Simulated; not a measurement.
**Run report: Ti$_{2}$Sb$_{2}$O, geometry relaxation (part 1 of 2)**

System: Ti$_{2}$Sb$_{2}$O (5 atoms in the cell).
Method: DFT PBE+D3(BJ), scalar-relativistic, plane waves, PAW, no spin polarisation.

The structure derives from a Materials Project entry. It belongs to a series of runs on one base structure; here: 2 of 2 Li taken out, relaxed. Figures and captions count atoms from 1; the log counts them from 0 in places.

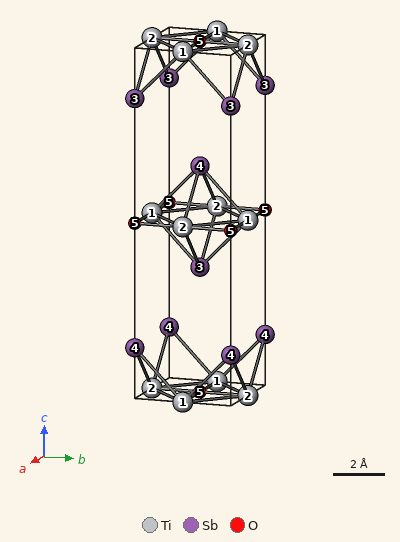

Figure 1. The structure as given in the input (ball-and-stick view of the cell 2 times as large as that of the calculation, set on its symmetry axes, seen slightly off an axis; atoms are numbered from 1 in the order of the input). Near neighbours in the crystal (not all of them lie inside the picture): Ti has 2 O at 2.02 Å, 4 Sb at 2.89 Å and 4 Ti at 2.86 Å; Sb has 4 Ti at 2.89 Å; O has 4 Ti at 2.02 Å.

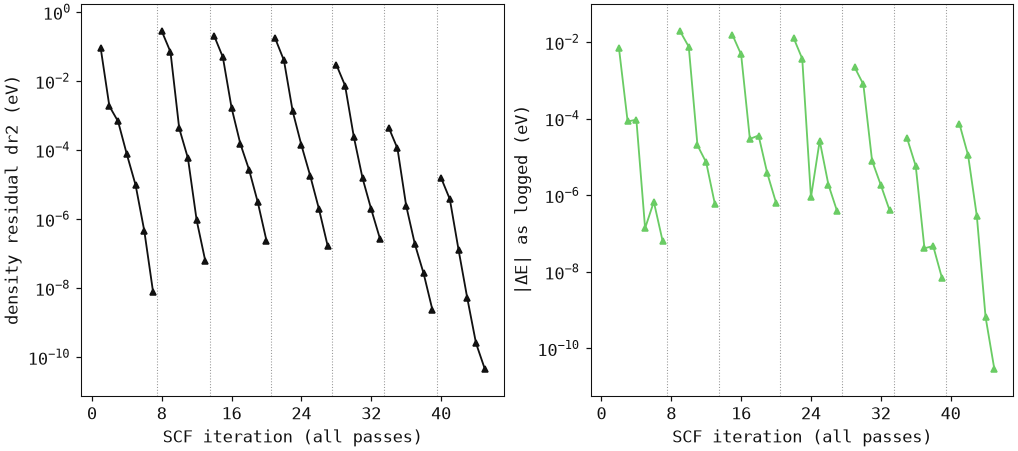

Figure 2. Convergence of the self-consistent field: density residual dr2 and size of the energy change against the SCF iteration. The dotted lines part the SCF passes of the relaxation: geometry steps, rejected trials and re-solves on a re-selected basis. The 7 passes take 6 to 7 iterations each, 45 in all.

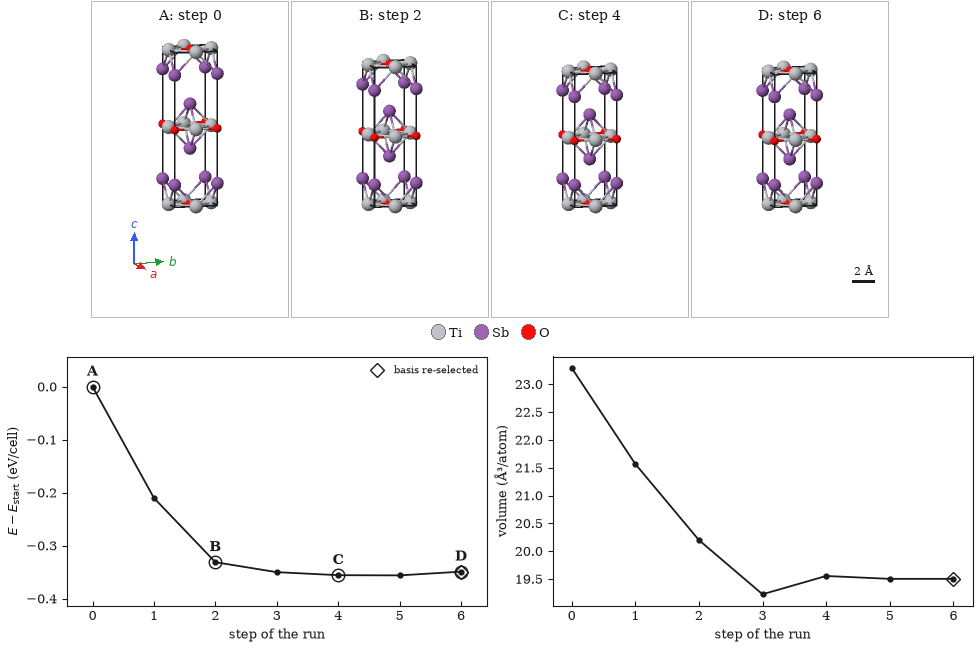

Figure 3. Frames of the relaxation (ball-and-stick view of the cell 2 times as large as that of the calculation, set on its symmetry axes, seen slightly off an axis) above the curves, on which the letters mark them (the first geometry is step 0 here and step 1 in the log).

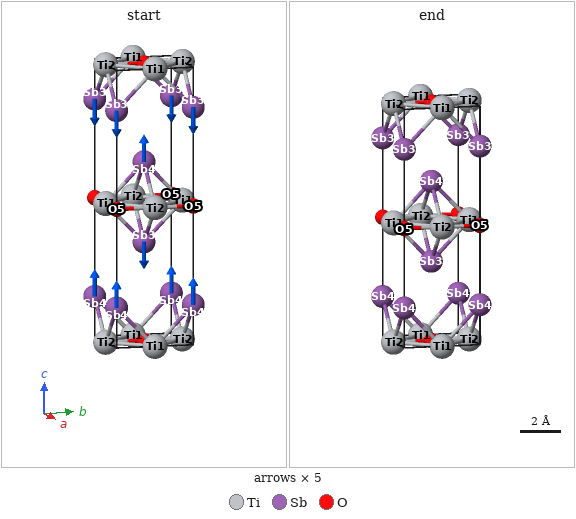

Figure 4. Before (left) and after (right) the relaxation, at one scale (ball-and-stick view of the cell 2 times as large as that of the calculation, set on its symmetry axes, seen slightly off an axis). The blue arrows give the displacements (without the part carried along by the change of the cell), magnified 5 times. The largest moves relative to the cell, 0.28 Å, are those of Sb3 and Sb4. Ti and O stay in place. The drawn cell changes as follows: a = b 4.044 → 3.991 Å (−1.3 %), c 14.244 → 12.243 Å (−14.0 %); the volume changes by −16.3 %. Among the contacts that change: Ti1–Ti2 2.860 → 2.822 Å, Ti1–O5 2.022 → 1.996 Å, Ti1–Sb3 2.886 → 2.862 Å. The space group stays I4/mmm (No. 139). The energy falls by 0.356 eV per cell of the calculation in 5 geometry steps. The largest force component goes from 0.11 to 0.001 eV/Å. The pressure goes from −3.97 to −0.10 GPa. A last SCF at the same geometry on a re-selected plane-wave basis shifts the energy by +7.1 meV per cell of the calculation. (Atoms are counted from 1 in the order of the input.)

The input that produced these results follows, with the program's output.

The input:
```yaml
crystal:
  lattice:
    - [-2.0220174395, 2.0220174395, 7.1218502176]
    - [2.0220174395, -2.0220174395, 7.1218502176]
    - [2.0220174395, 2.0220174395, -7.1218502176]
  atoms:
    - { symbol: Ti, position: [0.5, 0.0, 0.5] }
    - { symbol: Ti, position: [0.0, 0.5, 0.5] }
    - { symbol: Sb, position: [0.8554761577, 0.8554761577, 0.0] }
    - { symbol: Sb, position: [0.1445238423, 0.1445238423, 0.0] }
    - { symbol: O, position: [0.5, 0.5, 0.0] }
basis:
  ecutwfc: 420
kpoints:
  mp_grid: { grid: [6, 6, 6] }
hamiltonian:
  xc: pbe
  dispersion: d3bj
scf:
  occupations: { method: gaussian, width: 0.1 }
output:
  forces: true
  stress: true
  eigenvalues: true
relax:
  adjacent_minimum: "off"
  f_tol: 0.0325
  max_steps: 70
  cell: { stress_tol: 0.24 }
```

Run as:
```bash
dft run input.yaml --threads 2 --pin off --max-ram 5120MiB --backend cpu --events-out ev --progress --plain --runs-dir out
```

Output:
```
basis.fft_grid_basis auto: the FFT boxes are laid along the combinations [[1, 0, 1], [0, 1, 1], [0, 0, 1]] of the cell's own vectors, 4.044, 4.044 and 7.674 Å long. The dense box has 30×30×54 points. Along the cell's own vectors, as sized, it would have 54×54×54, 3.24 times as many. Of the 16 symmetry operations that the crystal satisfies within crystal.symmetry.tolerance (time reversal apart; of a slab, those that keep its plane) the dense box along the cell's own vectors carries 16, and the one as laid loses 12 of those. basis.fft_grid_basis: typed keeps the cell's own vectors: state it where this run's energies or levels are differenced outside the engine with another run's, or held beside a run that keeps those vectors.
Engine: dft, aarch64-unknown-linux-gnu
Pseudopotentials: kind: paw
Pseudopotential: Ti, paw, valence charge 12, recommended cutoff 420 eV (normal), Ti.paw
Pseudopotential: Sb, paw, valence charge 15, recommended cutoff 420 eV (normal), Sb.paw
Pseudopotential: O, paw, valence charge 6, recommended cutoff 420 eV (normal), O.paw
Functional definition: PBE
  parameter kappa = 0.804
  parameter beta = 0.06672455060314922
  exchange = pbe_x(kappa = kappa, mu = beta*pi^2/3)
  correlation = pbe_c(beta = beta)
Crystal: 5 atoms, lattice volume = 116.472 Å³
Basis set: ecut = 420 eV, 2267 PW (Γ), FFT grids on a1+a3, a2+a3, a3, exchange–correlation on 60×60×108 points (8 copies of the dense FFT grid, shifted against one another)
Bands: 36, of which v1, the nominal top of the filled ones, is band 30 counted from 1 (29 counted from 0)
Symmetry: 16 space group operations
Space group: I4/mmm (ITA 139), of the structure as read, at distance tolerance 4.9e-5 Å
k-points: 30 of 216
Non-local potential: Ti, projectors of the file, l = 0: 3, l = 1: 2, l = 2: 3, l = 3: 1
Non-local potential: Sb, projectors of the file, l = 0: 2, l = 1: 2, l = 2: 2, l = 3: 2
Non-local potential: O, projectors of the file, l = 0: 2, l = 1: 2, l = 2: 1
PAW form: soft (Blöchl's): semilocal exchange-correlation on the pseudo side does not see the compensation charge
PAW one-centre angular grid: Ti, 590 points (default); XC on 64 Gauss nodes
PAW one-centre angular grid: Sb, 590 points (default); XC on 64 Gauss nodes
PAW one-centre angular grid: O, 110 points (default); XC on 64 Gauss nodes
Initial density: superposition of atomic densities (neutral atoms: chi_scale 0, normalization atom), corrected by the library's trained network
Initial wavefunctions: pseudopotential atomic-orbital guess
Functional: x = pbe(κ = 0.804, μ = 0.2195149727645171), c = pbe(β = 0.06672455060314922)
SCF iter   1: F=—  HF=-18540.579766 eV  |F-HF|=—  |Δ(HF+E_count)|=         —  Δρ=6.63e-3  dr2=9.18e-2  ethr=1.77e-3  ⟨swp⟩=6.0  Hψ=4536  notcnv=0
preconditioner: auto → LDOS  [metal: Δε(μ)=0.018 eV  Ē_g=5.391 eV  σ=0.100 eV  W_gap=0.10  n_scr=32 (ndim 8)  ℏωp=16.1 eV  f_vac=0.046  D(μ)=4.03/eV (n_scr^D=32)  β→1.0]
SCF iter   2: F=—  HF=-18540.572654 eV  |F-HF|=—  |Δ(HF+E_count)|=   7.11e-3  Δρ=1.83e-3  dr2=1.86e-3  ethr=1.53e-4  ⟨swp⟩=1.6  Hψ=1358  notcnv=0  defer=2
SCF iter   3: F=—  HF=-18540.572570 eV  |F-HF|=—  |Δ(HF+E_count)|=   8.41e-5  Δρ=7.04e-4  dr2=6.70e-4  ethr=3.10e-6  ⟨swp⟩=2.0  Hψ=1956  notcnv=0  defer=2
SCF iter   4: F=—  HF=-18540.572476 eV  |F-HF|=—  |Δ(HF+E_count)|=   9.36e-5  Δρ=2.40e-4  dr2=7.51e-5  ethr=1.12e-6  ⟨swp⟩=2.8  Hψ=1677  notcnv=0  defer=2
SCF iter   5: F=—  HF=-18540.572477 eV  |F-HF|=—  |Δ(HF+E_count)|=   1.37e-7  Δρ=6.67e-5  dr2=9.73e-6  ethr=1.25e-7  ⟨swp⟩=2.3  Hψ=1594  notcnv=0  defer=2
SCF iter   6: F=—  HF=-18540.572476 eV  |F-HF|=—  |Δ(HF+E_count)|=   6.71e-7  Δρ=1.45e-5  dr2=4.55e-7  ethr=1.62e-8  ⟨swp⟩=2.0  Hψ=1158  notcnv=0  defer=2
SCF iter   7: F=-18540.572476 eV  HF=-18540.572476 eV  |F-HF|=8.91e-10  |Δ(HF+E_count)|=   6.45e-8  Δρ=3.11e-6  dr2=7.87e-9  ethr=1.67e-10  ⟨swp⟩=9.1  Hψ=4335  notcnv=0
SCF 1 converged in 7 iterations: F = -18540.572476 eV  dr2 = 7.87e-9
  greatest PAW one-centre occupation: 0.999 electrons in one spin orbital (limit 2), on the Ti atom at site 1 (counted from 0), in its partial waves of l = 0
relax step   1: F+E_penalty+E_count = -18540.57247600 eV  Δ(F+E_penalty+E_count) = +0.000e0 eV  max|allowed force component| = 1.050e-1 eV/Å  Δτ_max = 0.0000 Å  P = -3.974 GPa  Ω = 116.472 Å³  (7 SCF iters, dr2 threshold 1.00e-7 eV, accepted)
Crystal: 5 atoms, lattice volume = 107.840 Å³
Basis set: ecut = 420 eV, 2115 PW (Γ), FFT grids on a1+a3, a2+a3, a3, exchange–correlation on 60×60×108 points (8 copies of the dense FFT grid, shifted against one another)
Initial density: handed on by an earlier stage of this run
Initial wavefunctions: those handed on with the density
iter 1 solved again at ethr=4.66e-4 eV; its pass at ethr=3.10e-3 eV (dr2=2.80e-1 eV) is discarded
SCF iter   1: F=—  HF=-18540.809434 eV  |F-HF|=—  |Δ(HF+E_count)|=         —  Δρ=8.59e-3  dr2=2.78e-1  ethr=4.66e-4  ⟨swp⟩=1.0  Hψ=5521  notcnv=0
preconditioner: auto → LDOS  [metal: Δε(μ)=0.052 eV  Ē_g=5.484 eV  σ=0.100 eV  W_gap=0.28  n_scr=32 (ndim 8)  ℏωp=16.8 eV  f_vac=0.014  D(μ)=3.18/eV (n_scr^D=24)  β→1.0]
SCF iter   2: F=—  HF=-18540.790139 eV  |F-HF|=—  |Δ(HF+E_count)|=   1.93e-2  Δρ=4.97e-3  dr2=6.96e-2  ethr=4.63e-4  ⟨swp⟩=2.1  Hψ=1496  notcnv=0  defer=1
SCF iter   3: F=—  HF=-18540.782576 eV  |F-HF|=—  |Δ(HF+E_count)|=   7.56e-3  Δρ=6.46e-4  dr2=4.25e-4  ethr=1.16e-4  ⟨swp⟩=1.9  Hψ=1348  notcnv=0  defer=2
SCF iter   4: F=—  HF=-18540.782596 eV  |F-HF|=—  |Δ(HF+E_count)|=   2.00e-5  Δρ=2.65e-4  dr2=5.79e-5  ethr=7.08e-7  ⟨swp⟩=2.0  Hψ=1747  notcnv=0  defer=2
SCF iter   5: F=—  HF=-18540.782589 eV  |F-HF|=—  |Δ(HF+E_count)|=   7.15e-6  Δρ=3.70e-5  dr2=9.16e-7  ethr=9.65e-8  ⟨swp⟩=2.1  Hψ=1420  notcnv=0  defer=2
SCF iter   6: F=-18540.782589 eV  HF=-18540.782589 eV  |F-HF|=3.92e-8  |Δ(HF+E_count)|=   5.74e-7  Δρ=7.97e-6  dr2=5.90e-8  ethr=8.33e-10  ⟨swp⟩=6.6  Hψ=4207  notcnv=0
SCF 2 converged in 6 iterations: F = -18540.782589 eV  dr2 = 5.90e-8
relax step   2: F+E_penalty+E_count = -18540.78258912 eV  Δ(F+E_penalty+E_count) = -2.101e-1 eV  max|allowed force component| = 2.101e-1 eV/Å  Δτ_max = 0.1141 Å  P = -1.809 GPa  Ω = 107.840 Å³  energy of the carried Pulay correction = +6.864e-3 eV  (6 SCF iters, dr2 threshold 5.00e-7 eV, accepted)
Crystal: 5 atoms, lattice volume = 101.000 Å³
Basis set: ecut = 420 eV, 1977 PW (Γ), FFT grids on a1+a3, a2+a3, a3, exchange–correlation on 60×60×108 points (8 copies of the dense FFT grid, shifted against one another)
iter 1 solved again at ethr=3.45e-4 eV; its pass at ethr=3.10e-3 eV (dr2=2.07e-1 eV) is discarded
SCF iter   1: F=—  HF=-18540.923994 eV  |F-HF|=—  |Δ(HF+E_count)|=         —  Δρ=8.02e-3  dr2=2.04e-1  ethr=3.45e-4  ⟨swp⟩=1.0  Hψ=5550  notcnv=0
preconditioner: auto → Kerker (q_TF=auto, 2.501 Å⁻¹)  [metal: Δε(μ)=0.069 eV  Ē_g=5.618 eV  σ=0.100 eV  W_gap=0.34  n_scr=32 (ndim 8)  ℏωp=17.3 eV  f_vac=0.003  D(μ)=2.80/eV (n_scr^D=20)]
SCF iter   2: F=—  HF=-18540.908466 eV  |F-HF|=—  |Δ(HF+E_count)|=   1.55e-2  Δρ=3.62e-3  dr2=4.90e-2  ethr=3.40e-4  ⟨swp⟩=2.0  Hψ=1266  notcnv=0
SCF iter   3: F=—  HF=-18540.903730 eV  |F-HF|=—  |Δ(HF+E_count)|=   4.74e-3  Δρ=7.83e-4  dr2=1.66e-3  ethr=8.17e-5  ⟨swp⟩=2.0  Hψ=1208  notcnv=0
SCF iter   4: F=—  HF=-18540.903701 eV  |F-HF|=—  |Δ(HF+E_count)|=   2.95e-5  Δρ=2.96e-4  dr2=1.52e-4  ethr=2.76e-6  ⟨swp⟩=2.0  Hψ=1354  notcnv=0
SCF iter   5: F=—  HF=-18540.903737 eV  |F-HF|=—  |Δ(HF+E_count)|=   3.61e-5  Δρ=1.32e-4  dr2=2.69e-5  ethr=2.54e-7  ⟨swp⟩=2.0  Hψ=1441  notcnv=0
SCF iter   6: F=—  HF=-18540.903740 eV  |F-HF|=—  |Δ(HF+E_count)|=   3.69e-6  Δρ=4.86e-5  dr2=3.07e-6  ethr=4.49e-8  ⟨swp⟩=2.0  Hψ=1425  notcnv=0
SCF iter   7: F=-18540.903741 eV  HF=-18540.903741 eV  |F-HF|=8.03e-8  |Δ(HF+E_count)|=   6.35e-7  Δρ=1.09e-5  dr2=2.34e-7  ethr=8.33e-10  ⟨swp⟩=7.0  Hψ=5063  notcnv=0
SCF 3 converged in 7 iterations: F = -18540.903741 eV  dr2 = 2.34e-7
relax step   3: F+E_penalty+E_count = -18540.90374102 eV  Δ(F+E_penalty+E_count) = -1.212e-1 eV  max|allowed force component| = 6.101e-2 eV/Å  Δτ_max = 0.1312 Å  P = -0.275 GPa  Ω = 101.000 Å³  energy of the carried Pulay correction = +1.269e-2 eV  (7 SCF iters, dr2 threshold 5.00e-7 eV, accepted)
Crystal: 5 atoms, lattice volume = 96.128 Å³
Basis set: ecut = 420 eV, 1905 PW (Γ), FFT grids on a1+a3, a2+a3, a3, exchange–correlation on 60×60×108 points (8 copies of the dense FFT grid, shifted against one another)
iter 1 solved again at ethr=2.87e-4 eV; its pass at ethr=3.10e-3 eV (dr2=1.72e-1 eV) is discarded
SCF iter   1: F=—  HF=-18540.939140 eV  |F-HF|=—  |Δ(HF+E_count)|=         —  Δρ=7.54e-3  dr2=1.70e-1  ethr=2.87e-4  ⟨swp⟩=1.0  Hψ=5584  notcnv=0
preconditioner: auto → Kerker (q_TF=auto, 2.522 Å⁻¹)  [metal: Δε(μ)=0.024 eV  Ē_g=5.708 eV  σ=0.100 eV  W_gap=0.13  n_scr=32 (ndim 8)  ℏωp=17.8 eV  f_vac=0.000  D(μ)=4.83/eV (n_scr^D=32)]
SCF iter   2: F=—  HF=-18540.926163 eV  |F-HF|=—  |Δ(HF+E_count)|=   1.30e-2  Δρ=3.26e-3  dr2=3.93e-2  ethr=2.83e-4  ⟨swp⟩=1.9  Hψ=1168  notcnv=0
SCF iter   3: F=—  HF=-18540.922493 eV  |F-HF|=—  |Δ(HF+E_count)|=   3.67e-3  Δρ=7.92e-4  dr2=1.32e-3  ethr=6.56e-5  ⟨swp⟩=2.0  Hψ=1206  notcnv=0
SCF iter   4: F=—  HF=-18540.922493 eV  |F-HF|=—  |Δ(HF+E_count)|=   8.74e-7  Δρ=3.08e-4  dr2=1.37e-4  ethr=2.20e-6  ⟨swp⟩=2.0  Hψ=1388  notcnv=0
SCF iter   5: F=—  HF=-18540.922519 eV  |F-HF|=—  |Δ(HF+E_count)|=   2.64e-5  Δρ=1.22e-4  dr2=1.81e-5  ethr=2.28e-7  ⟨swp⟩=2.0  Hψ=1439  notcnv=0
SCF iter   6: F=—  HF=-18540.922521 eV  |F-HF|=—  |Δ(HF+E_count)|=   1.87e-6  Δρ=3.99e-5  dr2=1.99e-6  ethr=3.01e-8  ⟨swp⟩=2.0  Hψ=1435  notcnv=0
SCF iter   7: F=-18540.922521 eV  HF=-18540.922521 eV  |F-HF|=5.40e-8  |Δ(HF+E_count)|=   3.77e-7  Δρ=9.73e-6  dr2=1.69e-7  ethr=8.33e-10  ⟨swp⟩=7.2  Hψ=5030  notcnv=0
SCF 4 converged in 7 iterations: F = -18540.922521 eV  dr2 = 1.69e-7
relax step   4: F+E_penalty+E_count = -18540.92252115 eV  Δ(F+E_penalty+E_count) = -1.878e-2 eV  max|allowed force component| = 6.967e-2 eV/Å  Δτ_max = 0.0865 Å  P = +1.579 GPa  Ω = 96.128 Å³  energy of the carried Pulay correction = +1.707e-2 eV  (7 SCF iters, dr2 threshold 5.00e-7 eV, accepted)
Crystal: 5 atoms, lattice volume = 97.770 Å³
Basis set: ecut = 420 eV, 1929 PW (Γ), FFT grids on a1+a3, a2+a3, a3, exchange–correlation on 60×60×108 points (8 copies of the dense FFT grid, shifted against one another)
iter 1 solved again at ethr=4.91e-5 eV; its pass at ethr=3.10e-3 eV (dr2=2.94e-2 eV) is discarded
```

Time and hardware: the PBE+D3(BJ) cell relaxation behind this (5 atoms in its input) took 30 s of wall time on 2 threads of Arm Neoverse V1, with a peak memory of 0.47 GiB. The host was shared with other jobs. The program was a development build.
